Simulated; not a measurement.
# Collinear magnetic orders of BaCoSO

Aim: find out whether BaCoSO carries moments, and which collinear order costs least.

Method: PBE with U = 3.5 eV on Co d; plane-wave spin-polarised DFT, collinear, PAW, self-consistent single point; PAW set soft_1.

Experimental background.

For BaCoSO, orthorhombic, BaZnSO type (powder from earlier work), “Magnetic and Electronic Properties of Single-Crystalline BaCoSO” (2019, arxiv:1911.03076) quotes earlier work: moment (Co ordered moment, earlier neutron powder diffraction) 2.75 ± 0.02 μB [Literature value quoted for comparison; measurement temperature not stated; this work's …].

Most raw output is cut from this account.

In doubt: warnings of the run leave room for a lower electronic state (step 2), so energies may not be the lowest and differences between runs may mislead.

## (1) The structure

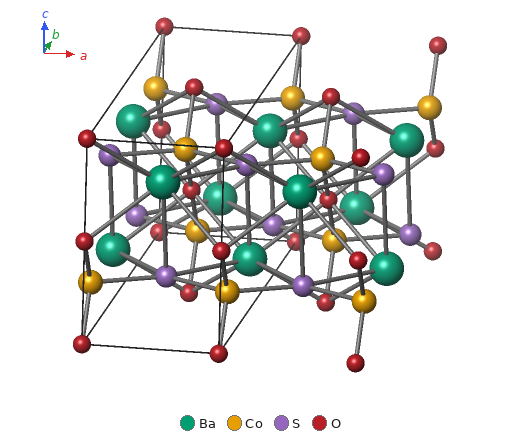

The starting structure, seen slightly off an axis (barium teal, cobalt orange, sulfur purple, oxygen red). 2×1×1 cells are drawn. This picture shows the conventional cell, with its axes. Some periodic images of atoms are drawn too.

## (2) Order 1, typed as ferro ++

The first start has every moment pointing the same way.

input.yaml

```yaml
crystal:
  lattice:
    - [2.01771, -6.456897, 0.0]
    - [2.01771, 6.456897, 0.0]
    - [0.0, 0.0, 6.179544]
  atoms:
    - { symbol: Ba, position: [0.613622, 0.386378, 0.25] }
    - { symbol: Ba, position: [0.386378, 0.613622, 0.75] }
    - { symbol: Co, position: [0.905639, 0.094361, 0.25], spin: 3.0 }
    - { symbol: Co, position: [0.094361, 0.905639, 0.75], spin: 3.0 }
    - { symbol: S, position: [0.309567, 0.690433, 0.25] }
    - { symbol: S, position: [0.690433, 0.309567, 0.75] }
    - { symbol: O, position: [0.0, 0.0, 0.5] }
    - { symbol: O, position: [0.0, 0.0, 0.0] }
magnetization:
  spin_polarized: true
kpoints:
  mp_grid: { grid: [6, 6, 6] }
hamiltonian:
  xc: pbe
  hubbard:
    sites: [{ species: Co, l: d, u_eff: 3.5 }]
    projectors: ortho-atomic
  pseudopotentials: { kind: paw, paw: { folder: soft_1 } }
scf:
  occupations: { method: fermi_dirac, width: 0.05 }
checkpoint:
  write: ground.run
  compress: false
  write_wavefunctions: false
  write_every: 100000
```

Launch:

```bash
dft run input.yaml --threads 4 --pin off --max-ram 15360MiB --backend cpu --events-out ev --progress --plain --runs-dir out
```

Wall time 2.6 min (4 threads of Arm Neoverse N1, shared host); peak memory 2.3 GiB.

Site moment by atom:

```tsv
atom	site moment (μB)
Ba1	0.01
Ba2	0.01
Co3	2.38
Co4	2.38
S5	0.07
S6	0.07
O7	0.15
O8	0.15
```

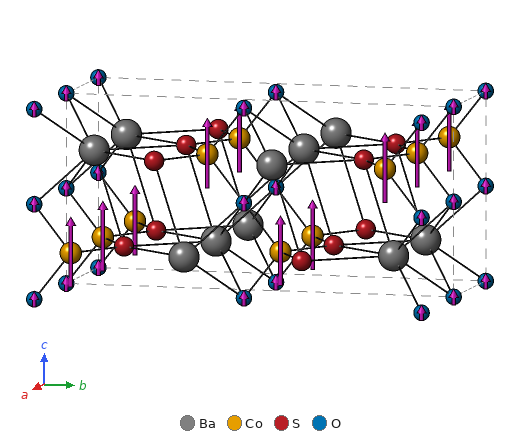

Site moment as arrows, the longest 2.38 μB. Up and down stand for the sign. Arrows give size and sign along the axis of quantisation, drawn up and down the page. Each arrow also spans its atom, so small moments look longer than they are. 2×1×1 conventional cells are drawn. Some periodic images of atoms are drawn too.

The run ends ferromagnetic, with moments up to 2.38 μB.

## (3) Run 2 (antiferro +−)

Now an order with opposed moments, at the same cutoff and smearing.

The shells start from the occupation matrices of the lowest run so far, in the hope that the orders share one orbital state.

input.yaml

```yaml
crystal:
  lattice:
    - [2.01771, -6.456897, 0.0]
    - [2.01771, 6.456897, 0.0]
    - [0.0, 0.0, 6.179544]
  atoms:
    - { symbol: Ba, position: [0.613622, 0.386378, 0.25] }
    - { symbol: Ba, position: [0.386378, 0.613622, 0.75] }
    - { symbol: Co, position: [0.905639, 0.094361, 0.25], spin: 3.0 }
    - { symbol: Co, position: [0.094361, 0.905639, 0.75], spin: -3.0 }
    - { symbol: S, position: [0.309567, 0.690433, 0.25] }
    - { symbol: S, position: [0.690433, 0.309567, 0.75] }
    - { symbol: O, position: [0.0, 0.0, 0.5] }
    - { symbol: O, position: [0.0, 0.0, 0.0] }
magnetization:
  spin_polarized: true
kpoints:
  mp_grid: { grid: [6, 6, 6] }
hamiltonian:
  xc: pbe
  hubbard:
    occupation_matrices:
      a2_more:
        matrix:
          - [0.9944, 0.0, 0.0, 0.0031, 0.0]
          - [0.0, 0.9962, 0.0, 0.0, 0.0]
          - [0.0, 0.0, 0.9897, 0.0, 0.0]
          - [0.0031, 0.0, 0.0, 0.9907, 0.0]
          - [0.0, 0.0, 0.0, 0.0, 0.9931]
      a2_less:
        matrix:
          - [0.2944, 0.0, 0.0, 0.3224, 0.0]
          - [0.0, 0.9872, 0.0, 0.0, 0.0]
          - [0.0, 0.0, 0.1367, 0.0, 0.0]
          - [0.3224, 0.0, 0.0, 0.8306, 0.0]
          - [0.0, 0.0, 0.0, 0.0, 0.139]
      a3_more:
        matrix:
          - [0.9944, 0.0, 0.0, 0.0031, 0.0]
          - [0.0, 0.9962, 0.0, 0.0, 0.0]
          - [0.0, 0.0, 0.9897, 0.0, 0.0]
          - [0.0031, 0.0, 0.0, 0.9907, 0.0]
          - [0.0, 0.0, 0.0, 0.0, 0.9931]
      a3_less:
        matrix:
          - [0.2944, 0.0, 0.0, 0.3224, 0.0]
          - [0.0, 0.9872, 0.0, 0.0, 0.0]
          - [0.0, 0.0, 0.1367, 0.0, 0.0]
          - [0.3224, 0.0, 0.0, 0.8306, 0.0]
          - [0.0, 0.0, 0.0, 0.0, 0.139]
    sites:
      - { site: 2, l: d, u_eff: 3.5, starting_ns: [{ spin: up, occupation_matrix: a2_more }, { spin: down, occupation_matrix: a2_less }] }
      - { site: 3, l: d, u_eff: 3.5, starting_ns: [{ spin: up, occupation_matrix: a3_less }, { spin: down, occupation_matrix: a3_more }] }
    projectors: ortho-atomic
  pseudopotentials: { kind: paw, paw: { folder: soft_1 } }
scf:
  occupations: { method: fermi_dirac, width: 0.05 }
  lower_state_search: "off"
checkpoint:
  write: ground.run
  compress: false
  write_wavefunctions: false
  write_every: 100000
```

Elapsed: 71 s, on 4 threads; peak memory 1 GiB.

Site moment by atom:

```tsv
atom	site moment (μB)
Ba1	0.00
Ba2	0.00
Co3	2.32
Co4	-2.32
S5	0.05
S6	-0.05
O7	0.00
O8	0.00
```

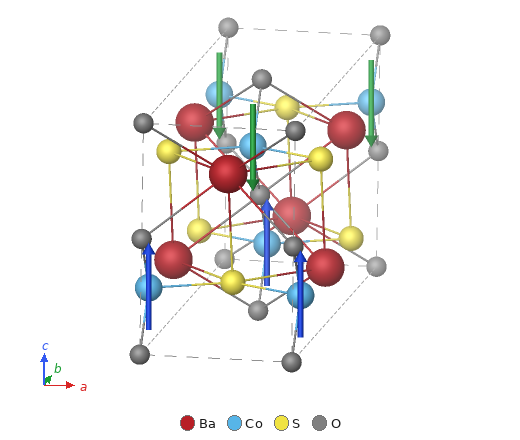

Site moment as arrows, the longest 2.32 μB. Up and down stand for the sign. Arrows give size and sign along the axis of quantisation, drawn up and down the page. The two directions have two colours. Some periodic images of atoms are drawn too.

The run ends antiferromagnetic, with moments up to 2.32 μB, 18.9 meV an atom below the first run in free energy.

## (4) Start 3: ferro ++

The density is converged from the given moments; the state reached depends on that start.

The same order again, its shells started from the orbital state of the lowest run.

input.yaml

```yaml
crystal:
  lattice:
    - [2.01771, -6.456897, 0.0]
    - [2.01771, 6.456897, 0.0]
    - [0.0, 0.0, 6.179544]
  atoms:
    - { symbol: Ba, position: [0.613622, 0.386378, 0.25] }
    - { symbol: Ba, position: [0.386378, 0.613622, 0.75] }
    - { symbol: Co, position: [0.905639, 0.094361, 0.25], spin: 3.0 }
    - { symbol: Co, position: [0.094361, 0.905639, 0.75], spin: 3.0 }
    - { symbol: S, position: [0.309567, 0.690433, 0.25] }
    - { symbol: S, position: [0.690433, 0.309567, 0.75] }
    - { symbol: O, position: [0.0, 0.0, 0.5] }
    - { symbol: O, position: [0.0, 0.0, 0.0] }
magnetization:
  spin_polarized: true
kpoints:
  mp_grid: { grid: [6, 6, 6] }
hamiltonian:
  xc: pbe
  hubbard:
    occupation_matrices:
      a2_more:
        matrix:
          - [0.9921, 0.0, 0.0, 0.0033, 0.0]
          - [0.0, 0.9947, 0.0, 0.0, 0.0]
          - [0.0, 0.0, 0.986, 0.0, 0.0]
          - [0.0033, 0.0, 0.0, 0.9892, 0.0]
          - [0.0, 0.0, 0.0, 0.0, 0.9917]
      a2_less:
        matrix:
          - [0.2979, 0.0, 0.0, 0.3116, 0.0]
          - [0.0, 0.9899, 0.0, 0.0, 0.0]
          - [0.0, 0.0, 0.1626, 0.0, 0.0]
          - [0.3116, 0.0, 0.0, 0.8412, 0.0]
          - [0.0, 0.0, 0.0, 0.0, 0.1365]
      a3_more:
        matrix:
          - [0.9921, 0.0, 0.0, 0.0033, 0.0]
          - [0.0, 0.9947, 0.0, 0.0, 0.0]
          - [0.0, 0.0, 0.986, 0.0, 0.0]
          - [0.0033, 0.0, 0.0, 0.9892, 0.0]
          - [0.0, 0.0, 0.0, 0.0, 0.9917]
      a3_less:
        matrix:
          - [0.2979, 0.0, 0.0, 0.3116, 0.0]
          - [0.0, 0.9899, 0.0, 0.0, 0.0]
          - [0.0, 0.0, 0.1626, 0.0, 0.0]
          - [0.3116, 0.0, 0.0, 0.8412, 0.0]
          - [0.0, 0.0, 0.0, 0.0, 0.1365]
    sites:
      - { site: 2, l: d, u_eff: 3.5, starting_ns: [{ spin: up, occupation_matrix: a2_more }, { spin: down, occupation_matrix: a2_less }] }
      - { site: 3, l: d, u_eff: 3.5, starting_ns: [{ spin: up, occupation_matrix: a3_more }, { spin: down, occupation_matrix: a3_less }] }
    projectors: ortho-atomic
  pseudopotentials: { kind: paw, paw: { folder: soft_1 } }
scf:
  occupations: { method: fermi_dirac, width: 0.05 }
  lower_state_search: "off"
checkpoint:
  write: ground.run
  compress: false
  write_wavefunctions: false
  write_every: 100000
```

It took 37 s on 4 threads; peak memory 1 GiB; 2.4 min of CPU time.

Site moment by atom:

```tsv
atom	site moment (μB)
Ba1	0.01
Ba2	0.01
Co3	2.38
Co4	2.38
S5	0.07
S6	0.07
O7	0.15
O8	0.15
```

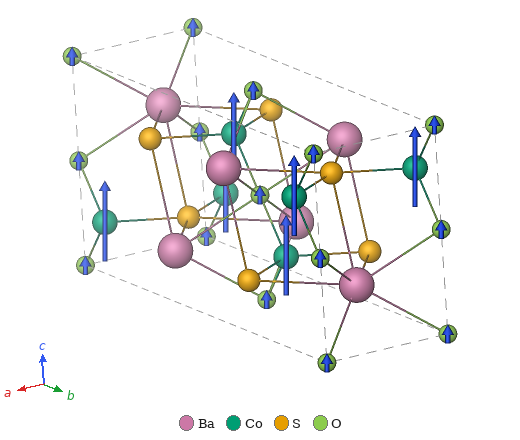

Site moment as arrows, the longest 2.38 μB. Up and down stand for the sign. Arrows give size and sign along the axis of quantisation, drawn up and down the page. Each arrow also spans its atom, so small moments look longer than they are. Some periodic images of atoms are drawn too.

The run ends ferromagnetic, with moments up to 2.38 μB.

It ends on the same state as the earlier run of this order.

## (5) Energies of the orders

Lowest of the starts tried; no proof of the ground state. Ranking, by row:

```tsv
typed order	final state	order kept	energy over the lowest (meV an atom)	energy (meV a magnetic atom)	largest moment (μB)	net moment (μB a cell)	atoms
antiferro +-	antiferromagnetic	yes	0	0	2.323	0	8
ferro ++	ferromagnetic	yes	18.88	75.5	2.381	6	8
```

## (6) Summary of results

* lowest state found: antiferromagnetic (typed antiferro +−)
* largest site moment in that state: 2.32 μB
* net moment a cell in that state: 0 μB
* next state: ferromagnetic, 75.5 meV a magnetic atom higher

In words: Of the runs that finished, the antiferromagnetic state from the start «antiferro +−» lies lowest, with moments up to 2.32 μB, 76 meV a magnetic atom below the next, a ferromagnetic state. The moments on Co change by no more than 3 % between the orders, so they keep their size. A coupling run on the lowest state with moments reads a negative rotation (-33 meV a cell at q = (0.20, 0.30, 0.00) of its cell, a point of a coarse mesh), so another order, collinear or not, may lie lower; for orders in the ranking the self-consistent energies outweigh this reading.

**Limits.** Only 2 distinct collinear end states were compared; further patterns, canted and longer-period orders are not in the ranking. Computed site moments are spin alone, inside a sphere; measured ones hold the orbital part as well. The cell is a computed entry of a database, at its computed volume; whether it is the phase that this substance takes at low temperature was not checked, so the results belong to this structure alone. The program's own search for lower states was off in the run that this rests on.

Calculation against experiment:

| quantity | measured | PBE with U = 3.5 eV on Co d |
| --- | --- | --- |
| moment (Co) (μB) | 2.75 | 2.32 (-15.5 %) |

Measured values from arxiv:1911.03076 (2019).

**Verdict.** The moment is off by -15.5 %. No cell relaxation is part of this session.

[Logs and program files are shortened in this print: banners, set-up blocks, solver, clock and traceback lines can be left out without a mark of their own.]

[Logs are printed without paths, hosts, clocks, repeated set-up lines and the standing remarks that a program may print on its own settings, such as how far it seeks lower states.]

[Hosts, paths, dates, database ids (printed as entryN), source tags and the programs' standing remarks are cut or masked in the printed files.]

[Where a cell is said to come from a database of computed structures, the database is the Materials Project.]
